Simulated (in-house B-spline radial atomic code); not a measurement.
# Sc: ionisation energy by several methods

Wanted: one ionisation energy, Sc to configuration [Ar] 3d1 4s1, up the ladder of functionals.

The numbers are computed with in-house B-spline radial atomic code version 1 (non-relativistic, several functionals, spin-polarised, exact exchange averaged over the configuration; spherical all-electron atom at the radial basis limit), except any that are marked as measured or tabulated.

## 1. The system

| Quantity | Value |
| --- | --- |
| element | scandium (Z = 21) |
| charge | 0 |
| electrons | 21 |
| configuration | [Ar] 3d1 4s2 |
| nucleus | point |

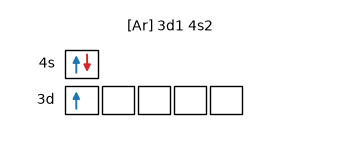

Occupation of the outer shells (arrows by Hund's rule).

Where spins are not typed, each open shell is filled with up spins first.

## 2. HSE06, a range-separated hybrid

Settings of the run:

```ini
Z = 21
electrons = 21.0
configuration = [Ar] 3d1 4s2
hamiltonian = nr
method = hse06
spin_polarised = True
exact_exchange = averaged over the configuration
```

Launch:

```sh
$ python run_scf.py task.json out
```

One command runs all members of the session, one after another, from task.json.

## 3. M06-2X, a global hybrid

The settings differ from step 2 so:

```diff
@@ -4,3 +4,3 @@
 hamiltonian = nr
-method = hse06
+method = m062x
 spin_polarised = True
```

## 4. BHandHLYP, a global hybrid

The settings differ from step 3 so:

```diff
@@ -4,3 +4,3 @@
 hamiltonian = nr
-method = m062x
+method = bhandhlyp
 spin_polarised = True
```

## 5. B97-1, a global hybrid

The settings differ from step 4 so:

```diff
@@ -4,3 +4,3 @@
 hamiltonian = nr
-method = bhandhlyp
+method = b97_1
 spin_polarised = True
```

## 6. PBE0, a global hybrid

The settings differ from step 5 so:

```diff
@@ -4,3 +4,3 @@
 hamiltonian = nr
-method = b97_1
+method = pbe0
 spin_polarised = True
```

Q: The tabulated ionisation energy is 6.56149 ± 6e-05 eV (measured; NIST Atomic Spectra Database). What does each method give, and which comes nearest?

As calculated:

| method | rung | total energy (hartree) | ΔSCF (eV) | −ε highest (eV) | ΔSCF less tabulated (eV) |
| --- | --- | --- | --- | --- | --- |
| M06-2X | global hybrid | -760.6361 | 6.798 | 5.195 (4s up) | +0.237 |
| BHandHLYP | global hybrid | -760.6262 | 6.340 | 5.045 (4s down) | -0.222 |
| B97-1 | global hybrid | -760.5525 | 6.642 | 4.454 (4s down) | +0.081 |
| PBE0 | global hybrid | -760.4307 | 6.321 | 4.580 (4s down) | -0.241 |
| HSE06 | range-separated hybrid | -760.4531 | 6.322 | 4.221 (4s down) | -0.239 |

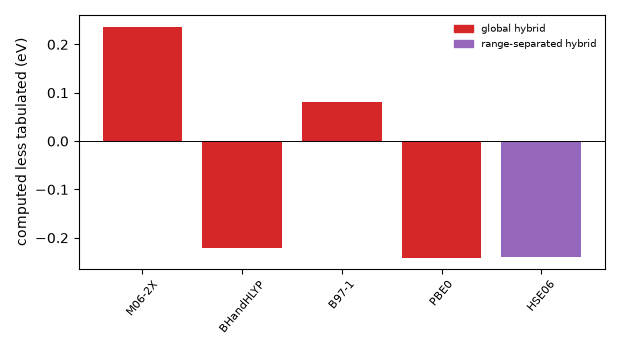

Error of each method against the tabulated value; one colour a rung.

**Reading.** Tables give 6.56149 ± 6e-05 eV (measured; NIST Atomic Spectra Database) for the ionisation energy. B97-1 misses by +0.081 eV, the least, and PBE0 by -0.241 eV (3.7 %), the most. These runs lack relativity altogether, which can outweigh the gaps between the methods, so the nearest may be so by luck. Open shells are averaged (over orientations, and over spins where the run is restricted), while tables refer to the lowest levels.

**Sources of the measured values.**

From NIST Atomic Spectra Database: ionisation energy of Sc 6.56149 eV.

Run times: 5 timed runs behind this needed 0.2 to 0.48 s of wall time each (median 0.28 s), on one thread (processor not recorded).
